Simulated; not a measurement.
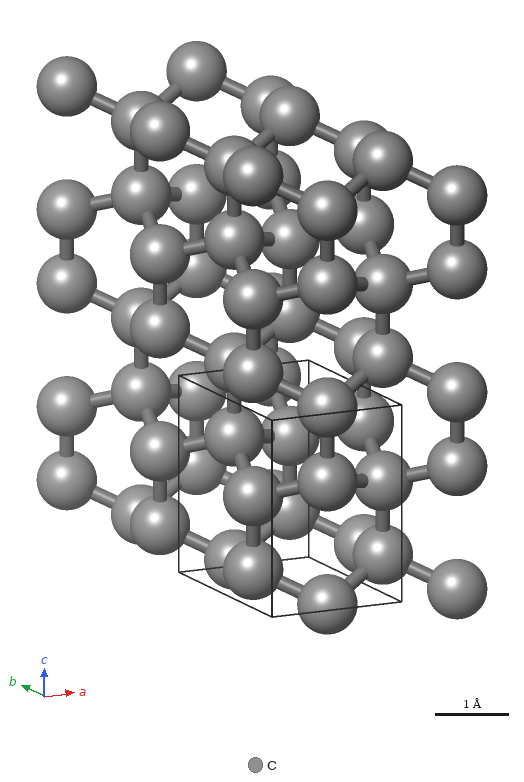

Figure 1. The input geometry (ball-and-stick view of the cell of the calculation, repeated 2 × 3 × 2, seen at an oblique angle).

Run report: C, single-point calculation

System: C (P6₃/mmc, 4 atoms in the cell).
Method: DFT, PBE, plane waves, PAW, no spin polarisation.

The structure derives from an entry of the Crystallography Open Database. Some settings of this run were made unusual or wrong on purpose.

### Input
```yaml
crystal:
  lattice:
    - [1.84851077, 0.0, 0.0]
    - [-0.92425539, 1.60085729, 0.0]
    - [0.0, 0.0, 3.0767426]
  atoms:
    - { symbol: C, position: [0.3333333333, 0.6666666667, 0.0627318025] }
    - { symbol: C, position: [0.6666666667, 0.3333333333, 0.5627318025] }
    - { symbol: C, position: [0.3333333333, 0.6666666667, 0.4372681975] }
    - { symbol: C, position: [0.6666666667, 0.3333333333, 0.9372681975] }
basis:
  ecutwfc: 420
kpoints:
  mp_grid: { grid: [12, 12, 6] }
hamiltonian:
  xc: pbe
scf:
  occupations: { method: gaussian, width: 0.05 }
  max_iter: 50
output:
  forces: true
  eigenvalues: true
  stress: true
```

Hardware: 2 threads of Intel Xeon @ 2.50GHz (Skylake/Cascade Lake), 192 GiB of memory available, shared host.

Launch command:
```bash
dft run input.yaml --threads 2 --pin off --max-ram 5120MiB --backend cpu --events-out ev --progress --plain --runs-dir out
```

### What the program printed
```
Engine: dft, x86_64-unknown-linux-gnu
Pseudopotentials: kind: paw
Pseudopotential: C, paw, valence charge 4, recommended cutoff 420 eV (normal), C.paw
Functional definition: PBE
  parameter kappa = 0.804
  parameter beta = 0.06672455060314922
  exchange = pbe_x(kappa = kappa, mu = beta*pi^2/3)
  correlation = pbe_c(beta = beta)
Crystal: 4 atoms, lattice volume = 9.105 Å³
Basis set: ecut = 420 eV, 161 PW (Γ), exchange–correlation on 30×30×48 points (8 copies of the dense FFT grid, shifted against one another)
Bands: 12, of which v1, the nominal top of the filled ones, is band 8 counted from 1 (7 counted from 0)
Symmetry: 24 space group operations
Space group: P63/mmc (ITA 194), of the structure as read, at distance tolerance 2.1e-5 Å
k-points: 76 of 864
Non-local potential: C, projectors of the file, l = 0: 2, l = 1: 2, l = 2: 1
PAW form: soft (Blöchl's): semilocal exchange-correlation on the pseudo side does not see the compensation charge
PAW one-centre angular grid: C, 110 points (default); XC on 64 Gauss nodes
Initial density: superposition of atomic densities (neutral atoms: chi_scale 0, normalization atom), corrected by the library's trained network
Initial wavefunctions: pseudopotential atomic-orbital guess
Functional: x = pbe(κ = 0.804, μ = 0.2195149727645171), c = pbe(β = 0.06672455060314922)
SCF iter   1: F=—  HF=-961.471141 eV  |F-HF|=—  |Δ(HF+E_count)|=         —  Δρ=1.78e-1  dr2=1.46e0  ethr=1.77e-3  ⟨swp⟩=6.2  Hψ=6215  notcnv=0
preconditioner: auto → none  [insulator: Δε(μ)=0.124 eV  Ē_g=29.555 eV  σ=0.050 eV  W_gap=0.92  n_scr=2 (ndim 8)  ℏωp=49.2 eV  f_vac=0.008  D(μ)=0.05/eV (n_scr^D=0)  ε∞_Penn≈3.8]
SCF iter   2: F=—  HF=-960.984611 eV  |F-HF|=—  |Δ(HF+E_count)|=   4.87e-1  Δρ=6.83e-2  dr2=2.15e-1  ethr=1.77e-3  ⟨swp⟩=2.6  Hψ=2339  notcnv=0  defer=3
SCF iter   3: F=—  HF=-960.935749 eV  |F-HF|=—  |Δ(HF+E_count)|=   4.89e-2  Δρ=6.24e-3  dr2=9.53e-4  ethr=1.34e-3  ⟨swp⟩=2.6  Hψ=1782  notcnv=0  defer=3
SCF iter   4: F=—  HF=-960.937083 eV  |F-HF|=—  |Δ(HF+E_count)|=   1.33e-3  Δρ=3.27e-4  dr2=3.94e-6  ethr=5.95e-6  ⟨swp⟩=2.1  Hψ=1671  notcnv=0  defer=3
SCF iter   5: F=—  HF=-960.937067 eV  |F-HF|=—  |Δ(HF+E_count)|=   1.62e-5  Δρ=4.12e-5  dr2=2.00e-8  ethr=2.46e-8  ⟨swp⟩=2.4  Hψ=1514  notcnv=0  defer=3
SCF iter   6: F=-960.937067 eV  HF=-960.937067 eV  |F-HF|=1.12e-9  |Δ(HF+E_count)|=   2.34e-8  Δρ=7.52e-6  dr2=6.43e-10  ethr=1.25e-10  ⟨swp⟩=4.1  Hψ=4513  notcnv=0
SCF 1 converged in 6 iterations: F = -960.937067 eV  dr2 = 6.43e-10
  greatest PAW one-centre occupation: 0.936 electrons in one spin orbital (limit 2), on the C atom at site 3 (counted from 0), in its partial waves of l = 0
```

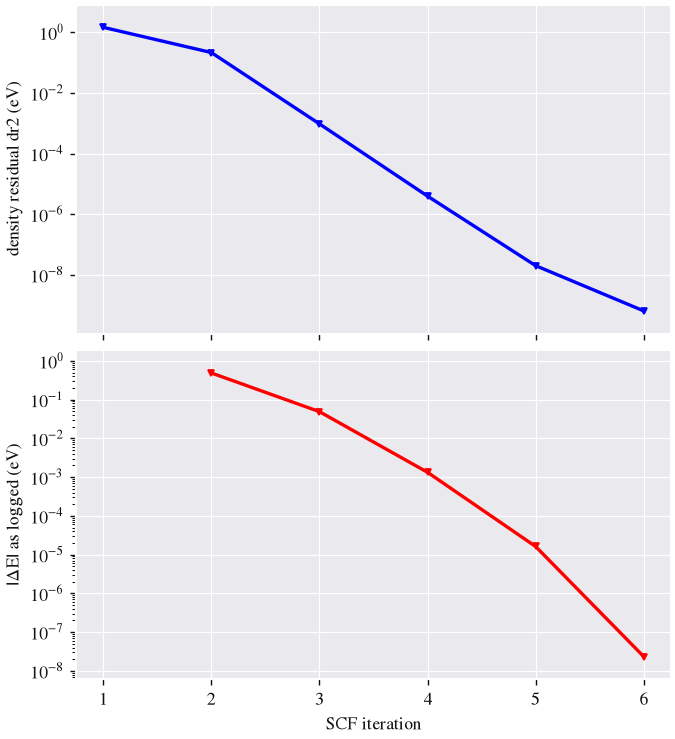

Figure 2. Convergence of the self-consistent field: density residual dr2 and size of the energy change against the SCF iteration. The residual falls at every step.

```
SCF converged after 6 iterations
Free energy (F): -960.937067 eV
Harris-Foulkes:  -960.937067 eV  (|F-HF|=1.12e-9)
Internal energy: -960.936888 eV  (E = F + TS)
E sigma→0 (E₀):  -960.936978 eV
Entropy (-TS):   -0.000179 eV (-0.045 meV/atom)
Fermi energy:    36.743243 eV
--- Per-component energies (eV) ---
  E_band       = 322.270821
  E_kinetic    = 547.006951
  E_local      = -109.762917  (includes V_loc(G=0)·N_el)
  E_nonlocal   = 159.945112
  E_hartree    = 33.922066
  E_xc         = -233.419820
  E_vxc        = -291.963396  (∫ρ·V_xc dr)
  E_paw        = -416.411188  (= ΣΔE_a)
  E_vpaw       = -50.799121  (= ΣTr[D̂ρ^β])
  E_aug_tail   = 0.000068  (compensation charges beyond the density's cutoff)
  E_ewald      = -942.217161
  E_smearing   = -0.000179  (= −TS)
  E_closure    = -0.000000  (closes the sum)
  Σ components = -960.937067   (vs F -960.937067, Δ=0.00e0)
--- Forces (eV/Å), atoms counted from 1 ---
  atom   1  C     -0.00000000    -0.00000000     3.20146580
  atom   2  C     -0.00000000     0.00000000     3.20146580
  atom   3  C      0.00000000    -0.00000000    -3.20146580
  atom   4  C      0.00000000     0.00000000    -3.20146580
  max |Σ_I F_I| component: 7.40e-17 eV/Å
--- Stress (GPa, compression-positive) ---
     1952.986737      -0.000000      -0.000000
       -0.000000    1952.986737      -0.000000
       -0.000000      -0.000000    2006.508024
  P = ⅓ Tr σ = 1970.8272 GPa (19708.272 kbar)
--- Band table (eV; the first three rows and the last of 76) ---
  k-point 0: bands = ["-1.0145", "8.3712", "12.2364", "30.8920", "30.8920", "36.5980", "38.2199", "38.2199", "44.0294", "44.0294", "45.5878", "54.1889"]
  k-point 1: bands = ["-0.7047", "6.4335", "14.7488", "31.2147", "31.2147", "33.9686", "37.3234", "37.3234", "44.8184", "44.8184", "47.5379", "53.2238"]
  k-point 2: bands = ["0.2215", "3.8619", "19.0243", "29.0551", "32.1592", "32.1592", "35.4920", "35.4920", "46.5355", "46.5355", "50.7158", "51.0479"]
  k-point 75: bands = ["14.2034", "14.2034", "14.8275", "14.8275", "17.3780", "17.3780", "28.3380", "28.3380", "48.4288", "48.4288", "52.0577", "52.0577"]
```

### Outcome

```tsv
quantity	value
outcome	converged
space group (tolerance 0.01 Å)	P6₃/mmc (194)
electrons treated	16
free energy	−960.9371 eV
Fermi energy	36.743 eV
gap on the k-point mesh	none (metallic)
pressure	1970.83 GPa
largest force (length of the vector)	3.201 eV/Å
wall time	0.63 s (CPU time 1 s)
peak memory	0.31 GiB
```

### Diagnosis

This input holds a deliberate fault: a lattice far too small (`crystal.lattice`). The atoms are squeezed together and the pressure is enormous. The program still converged, but the numbers can't be taken as results for the intended system.
